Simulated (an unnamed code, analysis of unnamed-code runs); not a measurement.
**K2Te(111): segregation of Ba_K**

Question: does neutral Ba_K prefer the (111) surface of K2Te or the inside, and by how much? The same defect is put at one site in each of several layers from the top towards the middle of one slab. Model: a cell of 36 host atoms with 1 K taken out and 1 Ba put in.

Calculated with the unnamed code; plane-wave PAW DFT, PBE; a slab with vacuum, neutral defects.

### 1. The starting structure

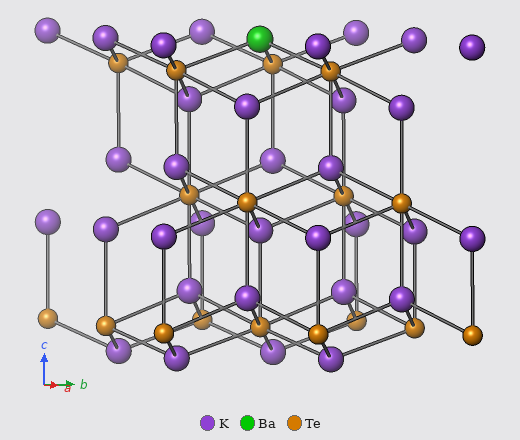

The cell as given, from the side, with the c axis up (potassium purple, barium green, tellurium orange). Bonds to atoms that aren't drawn are left out. Some periodic images of atoms are drawn too.

The cell holds 36 atoms: 23 K, 1 Ba and 12 Te. Cell: a = 11.572 Å, b = 11.572 Å, c = 25.000 Å, α = 90.0°, β = 90.0°, γ = 60.0°. It derives from K2Te (space group Fm-3m), repeated 2×2×1. Vacuum lies along c. Nearest the centre at fractional (0.333, 0.332, 0.736): Ba3 at 0.00 Å, Te25 at 3.51 Å, Te16 at 3.52 Å, Te34 at 3.52 Å, K5 at 4.07 Å, K23 at 4.08 Å, K14 at 4.08 Å, K20 at 5.75 Å.

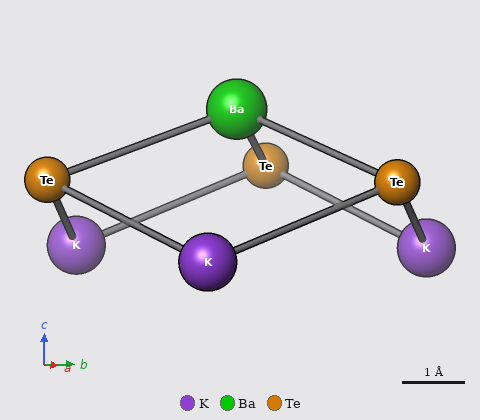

The atoms within 5 Å of the centre.

Coordinates:

```xyz
36
Lattice="11.5716 0.0000 0.0000 5.7858 10.0213 0.0000 0.0000 0.0000 25.0000" Properties=species:S:1:pos:R:3
K     2.8959    1.6761    8.9366
K    -0.0012    0.0003   13.7076
Ba    5.7803    3.3315   18.3921
K     5.7842    3.3441   11.2864
K     2.8889    1.6640   16.0586
K     0.0028    0.0041    6.5957
Te   -0.0045   -0.0072   17.2997
Te    5.7866    3.3458    7.6946
Te    2.8891    1.6705   12.4957
K     5.7875    6.6870    8.9354
K     2.8866    5.0067   13.7071
K     8.6730    8.3398   18.3962
K     8.6781    8.3531   11.2850
K     5.7796    6.6749   16.0554
K     2.8941    5.0151    6.5972
Te    2.8870    5.0037   17.2978
Te    8.6799    8.3568    7.6947
Te    5.7821    6.6808   12.4972
K     8.6784    1.6736    8.9353
K     5.7808    0.0009   13.7066
K    11.5637    3.3344   18.3974
K    11.5685    3.3409   11.2815
K     8.6748    1.6614   16.0542
K     5.7855    0.0054    6.5956
Te    5.7818   -0.0076   17.2981
Te   11.5725    3.3443    7.6924
Te    8.6749    1.6708   12.4941
K    11.5747    6.6853    8.9341
K     8.6763    5.0107   13.7059
K    14.4608    8.3420   18.3975
K    14.4634    8.3501   11.2854
K    11.5676    6.6776   16.0544
K     8.6790    5.0138    6.6004
Te    8.6744    5.0028   17.2971
Te   14.4657    8.3555    7.6920
Te   11.5685    6.6819   12.4953
```

The cell's shortest repeat is 11.6 Å.

### 2. The clean slab

The slab is cut stoichiometric, symmetric and without a dipole, at the in-plane lattice of the database's bulk structure, and all its atoms relax. Miller indices refer to pymatgen's conventional standard cell, whose axes can be ordered otherwise than in the space-group symbol.

slab/input.yaml reads:

```yaml
crystal:
  lattice:
    - [5.785814, 0.0, 0.0]
    - [2.892907, 5.010662, 0.0]
    - [0.0, 0.0, 25.0]
  atoms:
    - { symbol: K, position: [0.3333333, 0.3333333, 0.3582771] }
    - { symbol: K, position: [0.0, 0.0, 0.547241] }
    - { symbol: K, position: [0.6666667, 0.6666667, 0.7362048] }
    - { symbol: K, position: [0.6666667, 0.6666667, 0.452759] }
    - { symbol: K, position: [0.3333333, 0.3333333, 0.6417229] }
    - { symbol: K, position: [0.0, 0.0, 0.2637952] }
    - { symbol: Te, position: [0.0, 0.0, 0.6889639] }
    - { symbol: Te, position: [0.6666667, 0.6666667, 0.3110361] }
    - { symbol: Te, position: [0.3333333, 0.3333333, 0.5] }
basis:
  ecutwfc: 420
  xc_grid: 2
hamiltonian:
  xc: pbe
  pseudopotentials: { kind: paw, paw: { folder: soft_1 } }
kpoints:
  mp_grid: { grid: [4, 4, 1] }
scf:
  occupations: { method: fermi_dirac, width: 0.01 }
  max_iter: 80
relax:
  f_tol: 0.01
  max_steps: 100
  random_displacement: { amplitude: 0.03, seed: 6927 }
output:
  forces: true
  eigenvalues: true
```

Command:

```
$ dft run input.yaml --threads 32 --pin off --max-ram 84787MiB --backend cuda --events-out ev --progress --plain --runs-dir out --max-vram 78GiB
```

Numbers of over 12 decimals in the logs are rounded to 6 here.

Log:

```text
[...]
Engine: dft, aarch64-unknown-linux-gnu
[...]
Pseudopotential: K, paw, valence charge 9, recommended cutoff 420 eV (normal), soft_1/K.paw
Pseudopotential: Te, paw, valence charge 16, recommended cutoff 420 eV (normal), soft_1/Te.paw
Functional definition: PBE
[...]
Crystal: 9 atoms, lattice volume = 724.769 Å³
Basis set: ecut = 420 eV, 14195 PW (Γ), exchange–correlation on 80×80×360 points (8 copies of the dense FFT grid, shifted against one another)
Bands: 62, of which v1, the nominal top of the filled ones, is band 51 counted from 1 (50 counted from 0)
[...]
k-points: 10 of 16 (time reversal used)
[...]
Functional: x = pbe(κ = 0.804, μ = 0.219515), c = pbe(β = 0.066725)
SCF iter   1: F=—  HF=-30178.399222 eV  |F-HF|=—  |Δ(HF+E_count)|=         —  Δρ=1.56e-2  dr2=8.36e0  ethr=3.10e-3  ⟨swp⟩=13.6  Hψ=3696  notcnv=0  defer=6
[...]
SCF iter   6: F=-30175.696252 eV  HF=-30175.696252 eV  |F-HF|=2.17e-8  |Δ(HF+E_count)|=   2.83e-7  Δρ=2.04e-6  dr2=7.79e-8  ethr=9.80e-11  ⟨swp⟩=15.3  Hψ=3872  notcnv=0
SCF 3 converged in 6 iterations: F = -30175.696252 eV  dr2 = 7.79e-8
[...]
relax step   3: F+E_penalty+E_count = -30175.69625215 eV  Δ(F+E_penalty+E_count) = -2.933e-3 eV  max|allowed force component| = 4.461e-3 eV/Å  Δτ_max = 0.0226 Å  (6 SCF iters, accepted)
SCF converged after 6 iterations
Free energy (F): -30175.696252 eV
[...]
Fermi energy:    0.993748 eV
--- Per-component energies (eV) ---
[...]
--- Forces (eV/Å), atoms counted from 1 ---
[...]
--- Band table (eV; the first three rows and the last of 10) ---
[...]
--- Relaxed structure (3 steps of the walk, 3 accepted, 0 SCFs on fresh bases) ---
[...]
```

The job ended after 5 s (1 × NVIDIA GB200 with 32 threads of Arm Neoverse V2, shared host; peak memory 1.1 GiB; 13 s of CPU time).

The steps of the relaxation:

```
step  energy less that of the first step (eV)  largest force component (eV/Å)
   1                                   0.0000                          0.1864
   2                                  -0.0164                          0.0390
   3                                  -0.0194                          0.0045
```

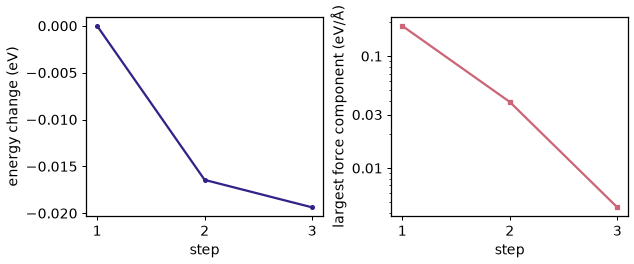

Energy and largest force along the relaxation.

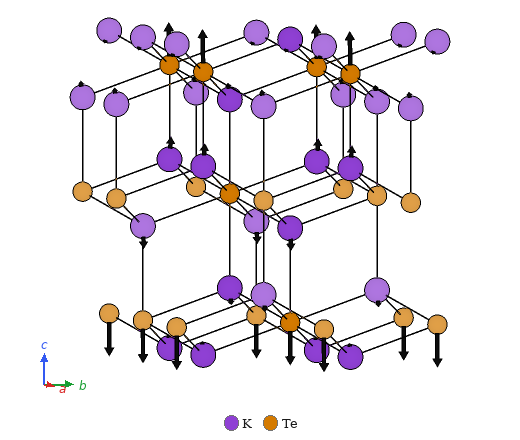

Displacements in the relaxation from the typed sites, exaggerated, the mean shift taken out; the longest in the cell stands for 0.07 Å. Some periodic images of atoms are drawn too.

The atoms that moved most (Å, from the sites as typed, ahead of the random displacement, the mean shift of all atoms taken out):

```csv
atom,dx,dy,dz,length
Te8,-0.001,0.000,-0.074,0.074
Te7,0.001,-0.002,0.074,0.074
K2,0.000,0.002,0.027,0.027
K4,0.000,0.001,-0.026,0.026
K1,-0.001,0.001,-0.014,0.014
K5,-0.001,-0.001,0.013,0.013
K6,0.000,-0.001,0.007,0.007
K3,0.001,-0.003,-0.006,0.007
```

With the common shift taken out, atoms move by up to 0.07 Å from the bulk-cut sites, and by up to 0.07 Å along the normal.

On a dense mesh the slab's energy differs by under 1 meV an atom, so the sampling is kept; the layers are compared at one sampling, where most of this error should cancel, which was not tested.

### 3. Does the supercell reconstruct?

The clean supercell is relaxed from displaced atoms, since a reconstruction that only the larger cell allows would otherwise be counted to the defect.

pristine.relax/input.yaml reads:

```yaml
crystal:
  lattice:
    - [11.571628, 0.0, 0.0]
    - [5.785814, 10.021324, 0.0]
    - [0.0, 0.0, 25.0]
  atoms:
    - { symbol: K, position: [0.16640011, 0.16671892, 0.35754903] }
    - { symbol: K, position: [-0.00028786, 0.0001135, 0.548135] }
    - { symbol: K, position: [0.33340845, 0.33298374, 0.73577991] }
    - { symbol: K, position: [0.3331644, 0.33335047, 0.45154918] }
[... 26 atom lines left out ...]
    - { symbol: K, position: [0.8331644, 0.83335047, 0.45154918] }
    - { symbol: K, position: [0.66652999, 0.66644889, 0.64207872] }
    - { symbol: K, position: [0.49992548, 0.49984933, 0.26392217] }
    - { symbol: Te, position: [0.49998113, 0.49976647, 0.69176586] }
    - { symbol: Te, position: [0.83312426, 0.83327883, 0.30789787] }
    - { symbol: Te, position: [0.6663835, 0.66676146, 0.4998254] }
basis:
  ecutwfc: 420
  xc_grid: 2
hamiltonian:
  xc: pbe
  pseudopotentials: { kind: paw, paw: { folder: soft_1 } }
kpoints:
  mp_grid: { grid: [2, 2, 1] }
scf:
  occupations: { method: fermi_dirac, width: 0.01 }
  max_iter: 100
output:
  forces: true
relax:
  f_tol: 0.015
  max_steps: 80
  random_displacement: { amplitude: 0.05, seed: 6936 }
```

Log:

```text
[...]
Crystal: 36 atoms, lattice volume = 2899.076 Å³
Basis set: ecut = 420 eV, 56585 PW (Γ), exchange–correlation on 160×160×360 points (8 copies of the dense FFT grid, shifted against one another)
Bands: 245, of which v1, the nominal top of the filled ones, is band 204 counted from 1 (203 counted from 0)
[...]
k-points: 4
[...]
relax step   1: F+E_penalty+E_count = -120702.71717994 eV  Δ(F+E_penalty+E_count) = +0.000e0 eV  max|allowed force component| = 1.639e-1 eV/Å  Δτ_max = 0.0000 Å  (9 SCF iters, dr2 threshold 5.63e-6 eV [...]
[...]
SCF iter   6: F=-120702.769258 eV  HF=-120702.769258 eV  |F-HF|=3.46e-7  |Δ(HF+E_count)|=   1.18e-6  Δρ=4.38e-6  dr2=6.85e-7  ethr=4.11e-10  ⟨swp⟩=4.8  Hψ=3126  notcnv=0
[...]
SCF iter   1: F=—  HF=-120702.784718 eV  |F-HF|=—  |Δ(HF+E_count)|=         —  Δρ=4.07e-4  dr2=1.08e-2  ethr=8.64e-5  ⟨swp⟩=6.0  Hψ=1736  notcnv=0  defer=146
[...]
SCF 4 converged in 2 iterations: F = -120702.785021 eV  dr2 = 4.17e-9
relax step   4: F+E_penalty+E_count = -120702.78502052 eV  Δ(F+E_penalty+E_count) = -4.118e-9 eV  max|allowed force component| = 3.947e-3 eV/Å  Δτ_max = 0.0000 Å  (2 SCF iters, accepted)
SCF converged after 2 iterations
[...]
--- Relaxed structure (4 steps of the walk, 4 accepted, 0 SCFs on fresh bases) ---
[...]
```

Wall time 4 s (1 × NVIDIA GB200 with 32 threads); peak memory 1.4 GiB; 15 s of CPU time.

Atoms end at most 0.01 Å from the small cell's positions, so the small cell's structure is at least a local minimum.

### 4. The defect, layer by layer

Each layer's defect is relaxed from random displacements. Layer 1 is shown in full.

layer1_M1.relax/input.yaml reads:

```yaml
crystal:
  lattice:
    - [11.571628, 0.0, 0.0]
    - [5.785814, 10.021324, 0.0]
    - [0.0, 0.0, 25.0]
  atoms:
    - { symbol: K, position: [0.16663353, 0.16725183, 0.35746506] }
    - { symbol: K, position: [-0.00011654, 3.088e-05, 0.54830419] }
    - { symbol: Ba, position: [0.33330726, 0.33243826, 0.73568263] }
    - { symbol: K, position: [0.33301584, 0.33369669, 0.45145717] }
    - { symbol: K, position: [0.16663099, 0.16605084, 0.64234248] }
    - { symbol: K, position: [3.422e-05, 0.00040899, 0.26382619] }
    - { symbol: Te, position: [-2.777e-05, -0.00071825, 0.69198745] }
    - { symbol: Te, position: [0.33312754, 0.33387246, 0.30778219] }
    - { symbol: Te, position: [0.16632309, 0.16669748, 0.49982987] }
    - { symbol: K, position: [0.16650292, 0.66728183, 0.35741574] }
    - { symbol: K, position: [-0.00034856, 0.49960048, 0.54828512] }
    - { symbol: K, position: [0.33340496, 0.83220361, 0.73584928] }
    - { symbol: K, position: [0.33317598, 0.8335335, 0.45139888] }
    - { symbol: K, position: [0.16642862, 0.66606483, 0.64221552] }
    - { symbol: K, position: [-0.00011819, 0.50043927, 0.26388899] }
    - { symbol: Te, position: [-0.00016355, 0.4993041, 0.69191395] }
    - { symbol: Te, position: [0.33315076, 0.83389949, 0.30778616] }
    - { symbol: Te, position: [0.16635492, 0.66665377, 0.49988949] }
    - { symbol: K, position: [0.66647279, 0.16700122, 0.35741116] }
    - { symbol: K, position: [0.49952178, 8.588e-05, 0.54826535] }
    - { symbol: K, position: [0.83295154, 0.33272865, 0.73589516] }
    - { symbol: K, position: [0.83303532, 0.3333803, 0.45126021] }
    - { symbol: K, position: [0.6667741, 0.16578171, 0.64216854] }
    - { symbol: K, position: [0.49970901, 0.00053496, 0.263823] }
    - { symbol: Te, position: [0.50003283, -0.00076136, 0.69192371] }
    - { symbol: Te, position: [0.83321757, 0.33371574, 0.3076964] }
    - { symbol: Te, position: [0.66630357, 0.1667263, 0.49976315] }
    - { symbol: K, position: [0.66671364, 0.66710861, 0.35736497] }
    - { symbol: K, position: [0.49978765, 0.50000716, 0.54823464] }
    - { symbol: K, position: [0.83347076, 0.83242091, 0.73590092] }
    - { symbol: K, position: [0.83328461, 0.83323803, 0.45141641] }
    - { symbol: K, position: [0.66647937, 0.66633967, 0.64217515] }
    - { symbol: K, position: [0.49987138, 0.50031146, 0.26401577] }
    - { symbol: Te, position: [0.5000195, 0.49921169, 0.69188364] }
    - { symbol: Te, position: [0.83320886, 0.83377661, 0.30768046] }
    - { symbol: Te, position: [0.66634752, 0.66676887, 0.49981357] }
basis:
  ecutwfc: 420
  xc_grid: 2
hamiltonian:
  xc: pbe
  pseudopotentials: { kind: paw, paw: { folder: soft_1 } }
kpoints:
  mp_grid: { grid: [2, 2, 1] }
magnetization:
  spin_polarized: true
  initial_magnetization: 1
  spin_locking: { lock_magnetization: hard }
scf:
  occupations: { method: fermi_dirac, width: 0.01 }
  max_iter: 80
output:
  forces: true
relax:
  f_tol: 0.03
  max_steps: 90
  random_displacement: { amplitude: 0.05, seed: 6928 }
```

Log:

```text
[...]
Crystal: 36 atoms, lattice volume = 2899.076 Å³
Basis set: ecut = 420 eV, 56585 PW (Γ), exchange–correlation on 160×160×360 points (8 copies of the dense FFT grid, shifted against one another)
Bands: 246, of which v1, the nominal top of the filled ones, is band 205 counted from 1 (204 counted from 0)
[...]
k-points: 4
[...]
relax step   1: F+E_penalty+E_count = -125114.26877198 eV  Δ(F+E_penalty+E_count) = +0.000e0 eV  max|allowed force component| = 2.628e-1 eV/Å  Δτ_max = 0.0000 Å  (10 SCF iters, dr2 threshold 2.25e-5 e [...]
[...]
SCF iter   1: F=—  HF=-125114.380017 eV  |F-HF|=—  |Δ(HF+E_count)|=         —  Δρ=3.95e-4 (↑3.55e-4 ↓3.95e-4)  dr2=5.83e-2  dr2_m=7.04e-5  M=1.000 μB ∫|m|=1.034 μB  β_m=0.30  ethr=1.43e-5  ⟨swp⟩=3.0   [...]
[...]
SCF 2 converged in 7 iterations: F = -125114.370879 eV  dr2 = 7.07e-7
[...]
SCF 4 converged in 8 iterations: F = -125114.411007 eV  dr2 = 3.23e-8
relax step   4: F+E_penalty+E_count = -125114.41100674 eV  Δ(F+E_penalty+E_count) = -9.437e-3 eV  max|allowed force component| = 2.093e-2 eV/Å  Δτ_max = 0.0532 Å  (8 SCF iters, accepted)
SCF converged after 8 iterations
[...]
--- Relaxed structure (4 steps of the walk, 4 accepted, 0 SCFs on fresh bases) ---
[...]
```

The job ended after 7.5 s (1 × NVIDIA GB200 with 32 threads; peak memory 1.7 GiB; 36 s of CPU time).

Step by step:

```
step  energy less that of the first step (eV)  largest force component (eV/Å)
   1                                   0.0000                          0.2628
   2                                  -0.1021                          0.0999
   3                                  -0.1328                          0.0712
   4                                  -0.1422                          0.0209
```

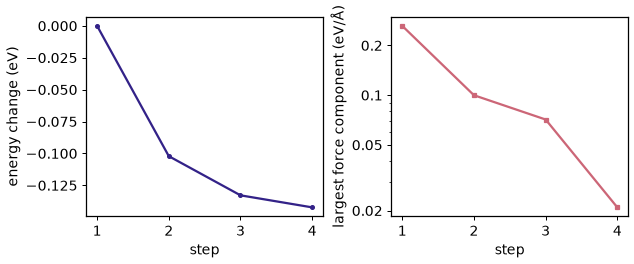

Energy and largest force along the relaxation.

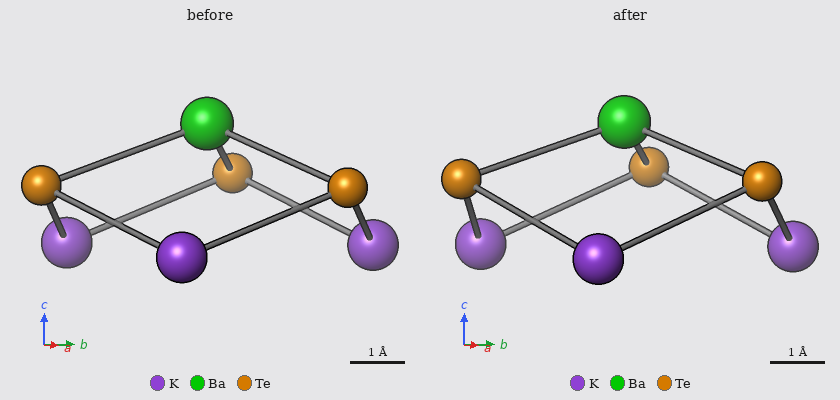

Before and after: the atoms that start within 5 Å of the centre. K30, which moves most, is ringed if it is among them.

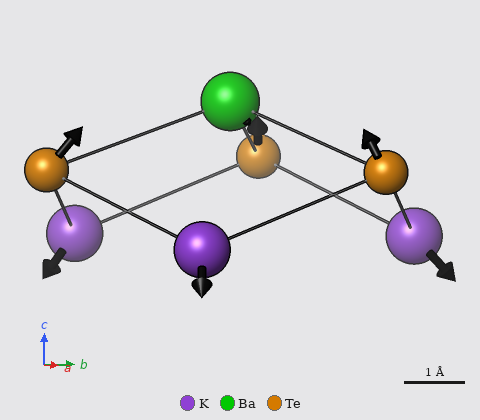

Displacements in the relaxation from the typed sites near the centre, exaggerated, the mean shift taken out; the longest in the cell stands for 0.19 Å.

The atoms that moved most (Å, from the sites as typed, ahead of the random displacement, the mean shift of all atoms taken out):

```
atom      dx      dy      dz  length
 K30   0.052   0.043   0.182   0.194
 K21   0.005  -0.047   0.177   0.183
 K12  -0.049   0.033   0.172   0.182
 K14  -0.004   0.074  -0.076   0.106
Te25   0.001   0.067   0.074   0.100
  K5  -0.058  -0.031  -0.075   0.099
 K23   0.061  -0.025  -0.073   0.098
Te16   0.054  -0.024   0.071   0.092
```

The relaxed structure:

```xyz
36
Lattice="11.5716 0.0000 0.0000 5.7858 10.0213 0.0000 0.0000 0.0000 25.0000" Properties=species:S:1:pos:R:3
K     2.8947    1.6735    8.8968
K    -0.0012    0.0016   13.6312
Ba    5.7859    3.3442   18.3730
K     5.7842    3.3429   11.2508
K     2.8319    1.6355   15.9782
K     0.0014    0.0016    6.5630
Te   -0.0024    0.0022   17.2733
Te    5.7867    3.3415    7.6615
Te    2.8843    1.6651   12.4565
K     5.7849    6.6817    8.8935
K     2.9247    4.9884   13.6930
K     8.6249    8.3757   18.5625
K     8.6890    8.3443   11.2553
K     5.7760    6.7520   15.9740
K     2.8897    5.0130    6.5450
Te    2.9418    4.9825   17.3633
Te    8.6854    8.3510    7.6735
Te    5.7835    6.6888   12.4565
K     8.6753    1.6717    8.8957
K     5.7832    0.0417   13.6973
K    11.5696    3.2901   18.5688
K    11.5680    3.3557   11.2575
K     8.7362    1.6390   15.9755
K     5.7854   -0.0010    6.5442
Te    5.7840    0.0617   17.3663
Te   11.5715    3.3483    7.6760
Te    8.6818    1.6684   12.4567
K    11.5725    6.6833    8.9290
K     8.6413    4.9947   13.6988
K    14.5135    8.3880   18.5738
K    14.4506    8.3444   11.2590
K    11.5746    6.6835   16.1055
K     8.6843    5.0124    6.5485
Te    8.6260    4.9849   17.3620
Te   14.4578    8.3511    7.6740
Te   11.5687    6.6828   12.5525
```

Neighbours of Ba3 at the end:

```csv
atom,distance (Å)
Te34,3.432
Te25,3.433
Te16,3.434
K23,4.167
K14,4.168
K5,4.169
K29,5.721
K20,5.724
K11,5.726
K12,5.780
```

[end of part 1 of 2]

[Logs are printed without paths, hosts, clocks, repeated set-up lines and the standing remarks that a program may print on its own settings, such as how far it seeks lower states.]

[Hosts, paths, dates, database ids (printed as entryN), source tags and the programs' standing remarks are cut or masked in the printed files.]

[Maps of the electrostatic potential energy from the unnamed code leave out the sawtooth potential of an applied field or a dipole correction, so their vacuum need not be flat.]
